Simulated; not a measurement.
# Phonon-limited resistivity of TaC (Fm-3m), part 2 of 3

The plan: relax TaC (Fm-3m), check its phonons, and, if the lattice is stable, compute its Eliashberg function and ρ(T).

DFT PBE, scalar-relativistic, plane waves, PAW; PAW set soft_1.

So far. Step 2 (Relaxing cell and atoms): The largest force is now zero by symmetry and the largest stress component 0.027 GPa, small enough for phonons. Step 3 (Coupling and resistivity: q 3×3×3, k 9×9×9, scattering …): The run stops because a mode is imaginary on the scattering mesh, where no scattering rate is defined; denser k meshes, other smearings and, between solved wavevectors, finer q meshes show whether the instability is real. The relaxed cell has a = 4.476 Å (conventional setting).

## (4) Electron–phonon run: q 4×4×4, k 12×12×12, scattering 16×16×16

The next rung changes the q mesh, which sets the reach of the force constants and couplings; the k mesh of the density and its response; the scattering mesh, which samples the Fermi surface.

File input.yaml:

```yaml
crystal:
  lattice:
    - [0.0, 2.2378791417, 2.2378791417]
    - [2.2378791417, 0.0, 2.2378791417]
    - [2.2378791417, 2.2378791417, 0.0]
  atoms:
    - { symbol: Ta, position: [0.0, 0.0, 0.0] }
    - { symbol: C, position: [0.5, 0.5, 0.5] }
kpoints:
  mp_grid: { grid: [12, 12, 12] }
hamiltonian:
  xc: pbe
  pseudopotentials: { kind: paw, paw: { folder: soft_1 } }
scf:
  occupations: { method: methfessel_paxton, width: 0.2 }
output:
  eigenvalues: true
phonons:
  method: dfpt
  qmesh: [4, 4, 4]
  temperatures: { t_max: 1000, t_step: 50 }
  qpath:
    path:
      - [[0.0, 0.0, 0.0], [0.5, 0.0, 0.5], [0.625, 0.25, 0.625]]
      - [[0.375, 0.375, 0.75], [0.0, 0.0, 0.0], [0.5, 0.5, 0.5], [0.5, 0.25, 0.75], [0.5, 0.0, 0.5]]
    npoints: 6
  electrical_resistivity:
    mesh: [16, 16, 16]
    temperatures: [20.0, 50.0, 80.0, 100.0, 150.0, 200.0, 273.0, 300.0, 400.0, 500.0, 600.0, 800.0]
  superconductivity: { mesh: [16, 16, 16] }
```

On the command line:

```console
> dft run input.yaml --threads 16 --pin off --max-ram 92160MiB --backend cuda --events-out ev --progress --plain --runs-dir out --max-vram 78GiB
```

Numbers of over 12 decimals in the logs are rounded to 6 here.

Log:

```text
[...]
Crystal: 2 atoms, lattice volume = 22.415 Å³
Basis set: ecut = 420 eV, 411 PW (Γ), exchange–correlation on 48×48×48 points (8 copies of the dense FFT grid, shifted against one another)
Bands: 13, of which v1, the nominal top of the filled ones, is band 9 counted from 1 (8 counted from 0)
Symmetry: 48 space group operations
k-points: 72 of 1728
[...]
SCF iter   1: F=—  HF=-10186.341300 eV  |F-HF|=—  |Δ(HF+E_count)|=         —  Δρ=1.10e-1  dr2=3.85e0  ethr=3.10e-3  ⟨swp⟩=5.0  Hψ=10469  notcnv=0
automatic band count: the SCF goes on with 17 bands, as 13 were too few: they end inside the smearing window of the response
[...]
SCF iter   2: F=—  HF=-10185.922597 eV  |F-HF|=—  |Δ(HF+E_count)|=   4.19e-1  S|Δr|=    0.00e0  Δρ=8.22e-2  dr2=2.18e0  ethr=3.10e-3  ⟨swp⟩=1.7  Hψ=1876  notcnv=0  defer=72
[...]
SCF iter   9: F=-10185.371760 eV  HF=-10185.371760 eV  |F-HF|=0.00e0  |Δ(HF+E_count)|=  2.36e-11  S|Δr|=    0.00e0  Δρ=2.56e-8  dr2=7.42e-14  ethr=1.00e-12  ⟨swp⟩=8.7  Hψ=5114  notcnv=0
SCF 1 converged in 9 iterations: F = -10185.371760 eV  dr2 = 7.42e-14
[...]
phonons: the bands overlap, so this run is a metal and interpolates without the dipole-dipole term. If the crystal is really an insulator or semiconductor, its LO-TO splitting is missing
[...]
NSCF: frozen V_eff on 72 k-points, pencils in batches of 32, up to order 68
[...]
NSCF: frozen V_eff on 72 k-points
[...]
DFPT response loops at q = (0, 0, 0) (fractional): preconditioner auto → Kerker (q_TF=auto, 2.605 Å⁻¹) (partly filled bands, converged f_vac=0.000); β = 1.00, the filter's whole step (`scf.mixing.beta` (0.50) is not read by the response loops under this deck's `scf.mixing.preconditioner`; to damp them name `kerker` or `kerker_dos`, under which they read `scf.mixing.beta`, and type it under 1.00, their step now; both keys bind the ground state too); Anderson in place of MSR1; while a model of the screening serves, it and β = 1 on shorter waves in the place of filter and β
[...]
SCF 2 converged in 9 iterations: F = -10185.371760 eV  dr2 = 7.52e-14
[...]
SCF converged after 9 iterations
[...]
Hall coefficient in a weak field at 20 K (a third of the trace): -1.182e-10 m³/C (as a tensor it moves by 9.0 % between the two finest meshes); by each state's relaxation time: -1.252e-10 m³/C; by a constant relaxation time: -1.030e-10 m³/C
  mean free path at 50 K (of a tensor a third of its trace): 146 nm by what each carries, 106 by the Fermi surface alone
[...]
the resistivity times a path that all electrons share, by the Fermi surface of the deck's mesh alone (a third of the trace): 7.088e-16 Ω·m²
  not converged in the mesh (λ; λ_tr; the resistivity at 20 K by 7.29 %; the resistivity at 50 K by 5.40 %; the resistivity at 80 K by 3.25 %; the resistivity at 100 K by 2.16 %): between neighbouring meshes, the two finest first, λ moves by 2.10 % and 2.99 %, λ_tr by 3.87 % and 1.87 % and the resistivity by up to 7.29 % and 27.62 %; an estimate, no bound, puts it up to 2.8e-7 % above the Boltzmann equation's exact value after up to 6 iterations (at most 30 are made, fewer where the estimate is under 1.0e-6 % of each spin channel's own resistivity)
  vibrations of 64 cells: unjudged by the run; compare a larger repeat
  the changes of the potential over all sites missed a rigid shift's by 0.00 % (the site terms' by 0.00 %)
  at the force constants' own smearing the fine mesh and the k-points of their solves give squared frequencies that differ by 59.1 % of the larger at the most, at (0, 0, -0.5)
--- Superconductivity: potentials and phonons of a 4×4×4 supercell ---
           mesh         λ    ħω_log (meV)  μ* declared at (meV)
       16×16×16    0.7911          21.501               37.807
          8×8×8    0.7745          21.759               37.846
          4×4×4    0.7976          21.328               36.860
  λ by the species' shares of the modes' patterns: Ta 0.6136, C 0.1775
  with the Fermi level up to 82.8 meV (the hardest mode) off, states and modes as they are: density of states 0.3100 to 0.3206 /eV of one spin and cell, λ 0.7790 to 0.8065
  transition temperature on the deck's mesh (K), isotropic and anisotropic, restricted to the Fermi surface (FSR) and over the full bandwidth (FBW), and the last with the density of states resolved in a narrower window:
        μ*   McMillan   Allen–Dynes      iso. FSR      iso. FBW    aniso. FSR    aniso. FBW  narrow window
      0.08     12.996        13.776        12.098        12.089        12.340        12.323         12.329
      0.10     11.427        12.042        10.340        10.333        10.576        10.562         10.566
      0.12      9.921        10.404         8.748         8.743         8.977         8.966          8.969
      0.13      9.196         9.623         8.013         8.010         8.238         8.229          8.231
      0.14      8.491         8.867         7.319         7.317         7.539         7.532          7.533
      0.16      7.145         7.435         6.050         6.051         6.260         6.257          6.256
      0.20      4.753         4.918         3.969         3.974         4.155         4.158          4.154
  isotope coefficients −∂ln Tc/∂ln M under μ* = 0.13, the force constants as they are, of the isotropic transitions restricted to the Fermi surface and over the full bandwidth: Ta 0.447 and 0.447, C -0.023 and -0.023
  gaps at the Fermi level over the full bandwidth under μ* = 0.1, 2.640 K: 1.313 to 1.898 meV
[...]
not converged in the mesh (λ): between neighbouring meshes, the two finest first, λ moves by 2.10 % and 2.99 % and the anisotropic transition temperature over the full bandwidth at μ* = 0.13 by 4.06 % and 8.04 %; converged means that the two finest part by at most 2.00 % and 5.00 %
  vibrations of 64 cells: unjudged by the run; compare a larger repeat
[...]
```

Wall time 23 s (1 × NVIDIA GB200 with 16 threads of Arm Neoverse V2, shared host); peak memory 3.8 GiB.

Numbers from this step:

```
zero-point energy                                                              : 0.1349 eV/cell
share of imaginary modes in the plain interpolation between solved wavevectors : 0
highest frequency, solved or plainly interpolated                              : 649.0 cm⁻¹
Debye temperature (second moment)                                              : 802 K
resistivity at 300 K                                                           : 16.2 μΩ cm
coupling constant λ                                                            : 0.7911
density of states at the Fermi level                                           : 0.3142 states/eV a spin and cell
log mean phonon energy ħω_log                                                  : 21.5 meV
transport coupling constant λ_tr                                               : 1.043, 1.043, 1.043 (xx, yy, zz)
Drude plasma energy                                                            : 8.168, 8.168, 8.168 eV (xx, yy, zz)
resistivity times mean free path                                               : 7.088, 7.088, 7.088 × 10⁻¹⁶ Ω m² (xx, yy, zz)
second-moment phonon energy ħω₂                                                : 37.81 meV
coupling λ by branch                                                           : 0.28, 0.176, 0.16, 0.0552, 0.0542, 0.0662 (branches by rank of frequency)
```

The Eliashberg function α²F has structure finer than the step of the table below, so its rows give means over 5 meV, whole bins alone (the curve runs from 0.323 to 82.5 meV). Peaks (meV: height): α²F 13.3: 0.607, 19.1: 0.709, 74.7: 1.07, 76.6: 0.662; α²F tr 13.3: 0.959, 19.1: 0.882, 74.7: 1.27, 76.6: 0.760.

Table of Eliashberg function α²F by phonon energy; means over each step:

| phonon energy (meV) | α²F | α²F tr |
| --- | --- | --- |
| 5 | 7.8e-4 | 2.3e-4 |
| 10 | 0.120 | 0.170 |
| 15 | 0.486 | 0.711 |
| 20 | 0.348 | 0.422 |
| 25 | 0 | 0 |
| 30 | 0 | 0 |
| 35 | 0 | 0 |
| 40 | 0 | 0 |
| 45 | 0 | 0 |
| 50 | 0 | 0 |
| 55 | 0 | 0 |
| 60 | 0 | 0 |
| 65 | 0.00622 | 0.00360 |
| 70 | 0.336 | 0.303 |
| 75 | 0.664 | 0.754 |

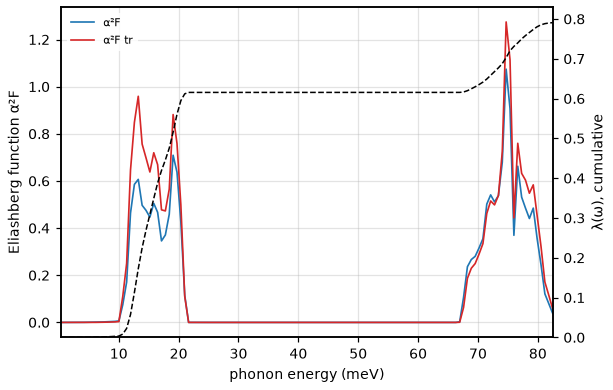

Eliashberg function α²F against phonon energy. The dashed line is the running λ.

The run reports squared frequencies that differ by up to 59 % between the solve mesh and the fine mesh. By its own test the run is not converged in the mesh. λ = 0.791 and 16.2 μΩ cm at 300 K.

## (5) Resistivity: q 4×4×4, k 12×12×12, scattering 20×20×20

The next rung changes the scattering mesh, which samples the Fermi surface.

input.yaml, as its differences from that of step 4:

```diff
@@ -27,4 +27,4 @@
   electrical_resistivity:
-    mesh: [16, 16, 16]
+    mesh: [20, 20, 20]
     temperatures: [20.0, 50.0, 80.0, 100.0, 150.0, 200.0, 273.0, 300.0, 400.0, 500.0, 600.0, 800.0]
-  superconductivity: { mesh: [16, 16, 16] }
+  superconductivity: { mesh: [20, 20, 20] }
```

Log:

```text
[...]
Crystal: 2 atoms, lattice volume = 22.415 Å³
Basis set: ecut = 420 eV, 411 PW (Γ), exchange–correlation on 48×48×48 points (8 copies of the dense FFT grid, shifted against one another)
Bands: 13, of which v1, the nominal top of the filled ones, is band 9 counted from 1 (8 counted from 0)
Symmetry: 48 space group operations
k-points: 72 of 1728
[...]
0.16      7.321         7.623         6.217         6.218         6.438         6.433          6.434
      0.20      4.910         5.083         4.110         4.114         4.307         4.307          4.306
[...]
not converged in the mesh (λ, the transition temperature): between neighbouring meshes, the two finest first, λ moves by 3.42 % and 2.92 % and the anisotropic transition temperature over the full bandwidth at μ* = 0.13 by 7.19 % and 2.63 %; converged means that the two finest part by at most 2.00 % and 5.00 %
  vibrations of 64 cells: unjudged by the run; compare a larger repeat
[...]
[key lines of the parts left out:]
SCF converged after 9 iterations
```

The job ended after 27 s (1 × NVIDIA GB200 with 16 threads; peak memory 3.7 GiB; 3.5 min of CPU time).

Numbers from this step:

* resistivity at 300 K: 16.48 μΩ cm
* coupling constant λ: 0.7996
* density of states at the Fermi level: 0.3154 states/eV a spin and cell
* log mean phonon energy ħω_log: 21.37 meV
* transport coupling constant λ_tr: 1.061, 1.061, 1.061 (xx, yy, zz)
* resistivity times mean free path: 7.071, 7.071, 7.071 × 10⁻¹⁶ Ω m² (xx, yy, zz)
* second-moment phonon energy ħω₂: 37.61 meV
* coupling λ by branch: 0.288, 0.177, 0.16, 0.0548, 0.0544, 0.0663 (branches by rank of frequency)

The run reports squared frequencies that differ by up to 59 % between the solve mesh and the fine mesh. By its own test the run is not converged in the mesh. λ = 0.800 and 16.5 μΩ cm at 300 K, against 0.791 and 16.2 in the run with q 4×4×4, k 12×12×12, scattering 16×16×16 (+1.1 % and +1.7 %).

## (6) Coupling and resistivity: q 4×4×4, k 20×20×20, scattering 28×28×28

The next rung changes the k mesh of the density and its response; the scattering mesh, which samples the Fermi surface.

input.yaml, as its differences from that of step 5:

```diff
@@ -9,3 +9,3 @@
 kpoints:
-  mp_grid: { grid: [12, 12, 12] }
+  mp_grid: { grid: [20, 20, 20] }
 hamiltonian:
@@ -27,4 +27,4 @@
   electrical_resistivity:
-    mesh: [20, 20, 20]
+    mesh: [28, 28, 28]
     temperatures: [20.0, 50.0, 80.0, 100.0, 150.0, 200.0, 273.0, 300.0, 400.0, 500.0, 600.0, 800.0]
-  superconductivity: { mesh: [20, 20, 20] }
+  superconductivity: { mesh: [28, 28, 28] }
```

Log:

```text
[...]
Crystal: 2 atoms, lattice volume = 22.415 Å³
Basis set: ecut = 420 eV, 411 PW (Γ), exchange–correlation on 48×48×48 points (8 copies of the dense FFT grid, shifted against one another)
Bands: 13, of which v1, the nominal top of the filled ones, is band 9 counted from 1 (8 counted from 0)
Symmetry: 48 space group operations
k-points: 256 of 8000
[...]
0.20      5.215         5.405         4.376         4.374         4.589         4.578          4.581
[...]
converged in the mesh: between neighbouring meshes, the two finest first, λ moves by 1.52 % and 6.97 % and the anisotropic transition temperature over the full bandwidth at μ* = 0.13 by 2.32 % and 14.15 %; converged means that the two finest part by at most 2.00 % and 5.00 %
  vibrations of 64 cells: unjudged by the run; compare a larger repeat
[...]
[key lines of the parts left out:]
SCF converged after 9 iterations
```

It took 48 s on 1 × NVIDIA GB200 with 16 threads; peak memory 3.9 GiB.

This step gave:

```yaml
zero_point_energy: 0.1364 eV/cell
highest_frequency_solved_or_plainly_interpolated: 664.5 cm⁻¹
debye_temperature_second_moment: 809 K
resistivity_at_300_k: 16.9 μΩ cm
coupling_constant_lambda: 0.8163
density_of_states_at_the_fermi_level: 0.3169 states/eV a spin and cell
log_mean_phonon_energy_omega_log: 21.11 meV
transport_coupling_constant_lambda_tr: 1.091, 1.091, 1.091 (xx, yy, zz)
drude_plasma_energy: 8.183, 8.183, 8.183 eV (xx, yy, zz)
resistivity_times_mean_free_path: 7.037, 7.037, 7.037 × 10⁻¹⁶ Ω m² (xx, yy, zz)
second_moment_phonon_energy_omega: 37.33 meV
coupling_lambda_by_branch: 0.3, 0.18, 0.16, 0.055, 0.0547, 0.0666 (branches by rank of frequency)
```

By its own test the run is not converged in the mesh. λ = 0.816 and 16.9 μΩ cm at 300 K, against 0.800 and 16.5 in the run with q 4×4×4, k 12×12×12, scattering 20×20×20 (+2.1 % and +2.5 %).

## (7) Resistivity: q 6×6×6, k 24×24×24, scattering 40×40×40

The next rung changes the q mesh, which sets the reach of the force constants and couplings; the k mesh of the density and its response; the scattering mesh, which samples the Fermi surface.

input.yaml, the sections that differ from step 6:

```yaml
kpoints:
  mp_grid: { grid: [24, 24, 24] }
phonons:
  method: dfpt
  qmesh: [6, 6, 6]
  temperatures: { t_max: 1000, t_step: 50 }
  qpath:
    path:
      - [[0.0, 0.0, 0.0], [0.5, 0.0, 0.5], [0.625, 0.25, 0.625]]
      - [[0.375, 0.375, 0.75], [0.0, 0.0, 0.0], [0.5, 0.5, 0.5], [0.5, 0.25, 0.75], [0.5, 0.0, 0.5]]
    npoints: 6
  electrical_resistivity:
    mesh: [40, 40, 40]
    temperatures: [20.0, 50.0, 80.0, 100.0, 150.0, 200.0, 273.0, 300.0, 400.0, 500.0, 600.0, 800.0]
  superconductivity: { mesh: [40, 40, 40] }
# crystal, hamiltonian, scf, output: as in step 6
```

Log:

```text
[...]
Crystal: 2 atoms, lattice volume = 22.415 Å³
Basis set: ecut = 420 eV, 411 PW (Γ), exchange–correlation on 48×48×48 points (8 copies of the dense FFT grid, shifted against one another)
Bands: 13, of which v1, the nominal top of the filled ones, is band 9 counted from 1 (8 counted from 0)
Symmetry: 48 space group operations
k-points: 413 of 13824
[...]
0.12     10.376        10.906         9.202         9.201         9.451         9.430          9.436
      0.13      9.651        10.122         8.460         8.459         8.706         8.687          8.692
      0.14      8.945         9.361         7.757         7.756         8.000         7.982          7.986
      0.16      7.592         7.916         6.467         6.467         6.702         6.687          6.690
      0.20      5.163         5.350         4.330         4.331         4.543         4.534          4.536
[...]
vibrations of 216 cells: unjudged by the run; compare a larger repeat
[...]
[key lines of the parts left out:]
SCF converged after 9 iterations
```

Run time: 3.2 min. Hardware: 1 × NVIDIA GB200 with 16 threads; peak memory 14 GiB; 34 min of CPU time.

Numbers from this step:

- zero-point energy: 0.1356 eV/cell
- highest frequency, solved or plainly interpolated: 665.4 cm⁻¹
- Debye temperature (second moment): 806 K
- resistivity at 300 K: 16.86 μΩ cm
- coupling constant λ: 0.8145
- density of states at the Fermi level: 0.316 states/eV a spin and cell
- log mean phonon energy ħω_log: 21.06 meV
- transport coupling constant λ_tr: 1.089, 1.089, 1.089 (xx, yy, zz)
- Drude plasma energy: 8.181, 8.181, 8.181 eV (xx, yy, zz)
- resistivity times mean free path: 7.046, 7.046, 7.046 × 10⁻¹⁶ Ω m² (xx, yy, zz)
- second-moment phonon energy ħω₂: 37.31 meV
- coupling λ by branch: 0.301, 0.179, 0.158, 0.0551, 0.0546, 0.0662 (branches by rank of frequency)

Solved on the 6×6×6 mesh alone; all other wavevectors are interpolated. Phonon branches along the path, in cm⁻¹:

| point | branch 1 | branch 2 | branch 3 | branch 4 | branch 5 | branch 6 |
| --- | --- | --- | --- | --- | --- | --- |
| Γ | 0 | 0 | 0 | 540 | 540 | 540 |
| X | 148 | 148 | 172 | 576 | 576 | 612 |
| U | 128 | 152 | 178 | 597 | 606 | 610 |
| jump to K | 128 | 152 | 178 | 597 | 606 | 610 |
| Γ | 0 | 0 | 0 | 540 | 540 | 540 |
| L | 82 | 82 | 123 | 613 | 613 | 665 |
| W | 118 | 162 | 162 | 581 | 581 | 614 |
| X | 148 | 148 | 172 | 576 | 576 | 612 |

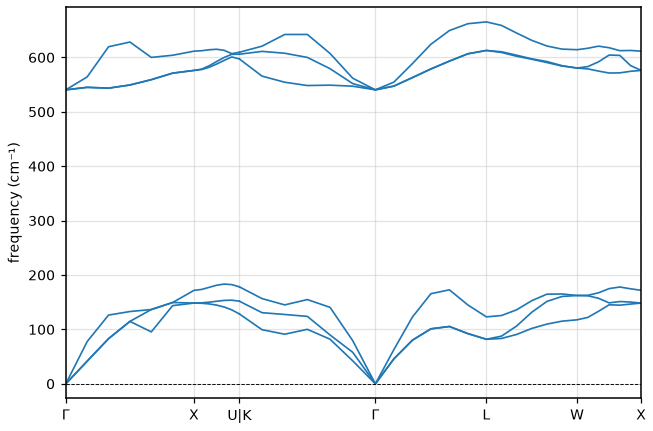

Phonon branches along the path.

By its own test the run is not converged in the mesh. λ = 0.815 and 16.9 μΩ cm at 300 K, against 0.816 and 16.9 in the run with q 4×4×4, k 20×20×20, scattering 28×28×28 (-0.2 % and -0.2 %).

(Part 2 of 3 ends here.)

[Logs are printed without paths, hosts, clocks, repeated set-up lines and the standing remarks that a program may print on its own settings, such as how far it seeks lower states.]

[Hosts, paths, dates, database ids (printed as entryN), source tags and the programs' standing remarks are cut or masked in the printed files.]
